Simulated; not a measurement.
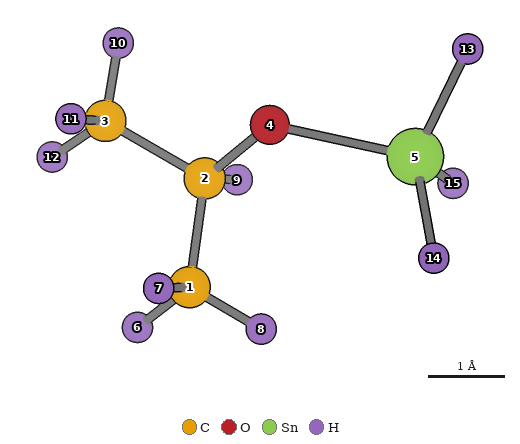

The structure (ball-and-stick view, seen at a tilt; atoms are numbered from 1 in the order of the input). Sticks mark near contacts.

Single-point calculation of C3H10OSn (charge +1)

The run: single-point calculation of C3H10OSn, charge +1, multiplicity 10. Method and program: UKS B3LYP5/def2-SVPD.

Some settings of this run were made unusual or wrong on purpose. The geometry comes from this level: PBE0-D4/def2-TZVP.

Input file
```yaml
crystal:
  periodic: [false, false, false]
  atoms:
    - {symbol: C, position_ang: [-0.900244, -1.171579, 0.023336]}
    - {symbol: C, position_ang: [0.095443, -0.161708, 0.566750]}
    - {symbol: C, position_ang: [1.163280, -0.826287, 1.411550]}
    - {symbol: O, position_ang: [0.754215, 0.528802, -0.475421]}
    - {symbol: Sn, position_ang: [-0.210892, 1.827024, -1.594886]}
    - {symbol: H, position_ang: [-1.384612, -1.721468, 0.834177]}
    - {symbol: H, position_ang: [-0.390262, -1.886791, -0.627279]}
    - {symbol: H, position_ang: [-1.687784, -0.683901, -0.559791]}
    - {symbol: H, position_ang: [-0.451481, 0.554716, 1.203486]}
    - {symbol: H, position_ang: [1.866839, -0.081381, 1.786734]}
    - {symbol: H, position_ang: [1.719265, -1.548784, 0.808609]}
    - {symbol: H, position_ang: [0.720172, -1.349497, 2.262608]}
    - {symbol: H, position_ang: [1.025940, 2.814137, -2.215672]}
    - {symbol: H, position_ang: [-1.049024, 0.998037, -2.831131]}
    - {symbol: H, position_ang: [-1.292756, 2.657782, -0.563768]}
basis:
  gaussian: {orbitals: def2-SVPD}
total_charge: 1
magnetization: {spin_polarized: true, initial_magnetization: 9}
hamiltonian: {xc: {name: B3LYP5}}
```

Run as:
```bash
dft run in.yaml --threads 4 --pin off --events-out ev --progress --plain --max-ram 11315MiB
```

Log
```
Functional definition: B3LYP5
  name "B3LYP5"
  cite "Stephens, Devlin, Chabalowski & Frisch, J. Phys. Chem. 98, 11623 (1994) doi:10.1021/j100096a001"
  cite "Becke, Phys. Rev. A 38, 3098 (1988) doi:10.1103/PhysRevA.38.3098"
  cite "Lee, Yang & Parr, Phys. Rev. B 37, 785 (1988) doi:10.1103/PhysRevB.37.785"
  cite "Vosko, Wilk & Nusair, Can. J. Phys. 58, 1200 (1980) doi:10.1139/p80-159"
  parameter a0 = 0.2
  parameter ax = 0.72
  parameter ac = 0.81
  exchange = (1 - a0 - ax)*slater_x + ax*b88_x + a0*exact_x
  correlation = (1 - ac)*vwn5_c + ac*lyp_c
1734 factors; their error is unknown
mean field evaluation 1: about -11046.9584 eV, gradient 8.8e1 eV
mean field evaluation 2: about -10154.3490 eV, gradient 3.0e2 eV
mean field evaluation 4: about -11094.7236 eV, gradient 3.1e1 eV
mean field evaluation 8: about -11102.9687 eV, gradient 9.3e0 eV
mean field evaluation 16: about -11103.9817 eV, gradient 3.5e-1 eV
mean field evaluation 32: about -11104.0515 eV, gradient 5.8e-4 eV
mean field evaluation 64: about -11103.5833 eV, gradient 1.2e0 eV
mean field -11104.05147626 eV, -408.0663651560 hartree, gradient 1.3e-5 eV, S^2 24.759025; 9 other end points of the search recorded, 0 dependent functions left out
reference -11104.05181333 eV, -408.0663775431 hartree; 33, 24 occupied and 162, 171 virtual orbitals, 1734 factors
Total energy: -11104.05181333 eV, -408.0663775431 hartree
```

What the run reported

```tsv
quantity	value
outcome	converged
total energy	−11104.0518 eV
⟨S²⟩	24.759
SCF solution under orbital rotations	stable
hardware	4 threads of Arm Neoverse V2, 23 GiB of memory available, shared host
wall time	17 s (CPU time 62 s)
peak memory	0.85 GiB
```

A setting was made wrong on purpose: spin. The run converged all the same; its numbers are those of the faulty input and shouldn't be used.
